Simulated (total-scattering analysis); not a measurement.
# Heating cubic perovskite BaZrO₃: what happens to the pair distribution function

625 atoms of cubic perovskite BaZrO₃ were heated step by step at zero pressure. The method: classical molecular dynamics, Morse and Coulomb pair potential with partial charges (Pedone, Malavasi, Menziani, Cormack and Segre, J. Phys. Chem. B 110, 11780 (2006)). On the left stands the X-ray G(r) at three temperatures, each an average over 5.2 ps, on the right the mean square displacement along one direction. The run at 2960 K is left out, neither a sound crystal nor a full liquid.

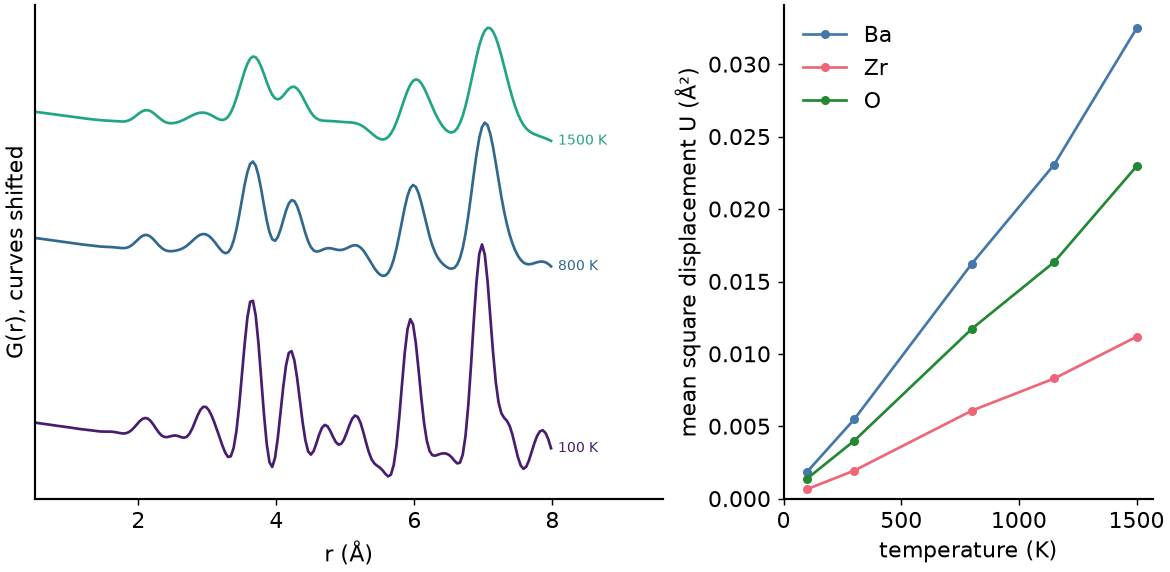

The peaks of G(r) are the distances between atoms; small ripples between them can come from the limited range of Q. Heating makes them wider and lower, since every atom swings further: U of O grows from 0.0040 Å² at 300 K to 0.023 Å² at 1500 K. Over that range T rises 5.0-fold and U between 5.7-fold (O) and 5.9-fold (Ba), more than in proportion, since the vibrations aren't quite harmonic. The motion is classical, so U goes to zero with the temperature; real atoms keep their zero-point motion. None of the runs shown melted in its few picoseconds. A small perfect crystal without a surface can be heated well beyond its melting point before it melts.

Values given without a source come from calculations.

The run (LAMMPS, dynamics of 58033 steps in all, BaZrO3, 625 atoms) took 3 min on 1 thread of Arm Neoverse V1, shared host.
